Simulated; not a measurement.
# Atoms in Cs₂PtC₂

Cs₂PtC₂ in the trigonal space group P3̄m1; a = 5.471 Å and c = 5.165 Å. This is the relaxed structure, by LDA.

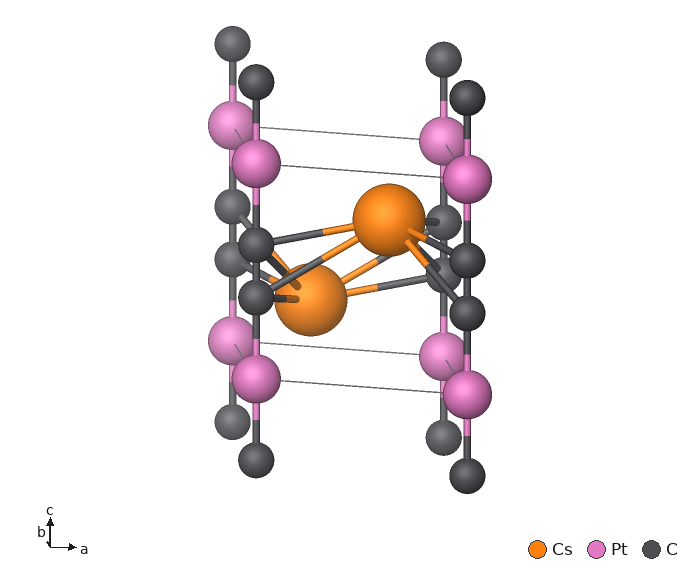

Atoms beyond the cell are drawn where they complete the neighbours of those inside.

Each Cs has six C neighbours, three at 3.20 Å and three at 3.64 Å. Each Pt has two C neighbours, 1.95 Å away, in a straight line. Each C is bound to one C, six Cs and one Pt. Taken together, the bonds run through the whole crystal in three dimensions.

The conventional cell holds 1 formula unit in 133.9 Å³, which makes a density of 6.01 g/cm³. Whether Cs₂PtC₂ takes this structure at room conditions isn't tested here.

Cost of the run (cell relaxation, LDA, Cs2PtC2, 5 atoms, k-mesh 6×6×5, cutoff 420 eV): 37 s of wall time on 1 thread of Arm Neoverse V2, shared host.
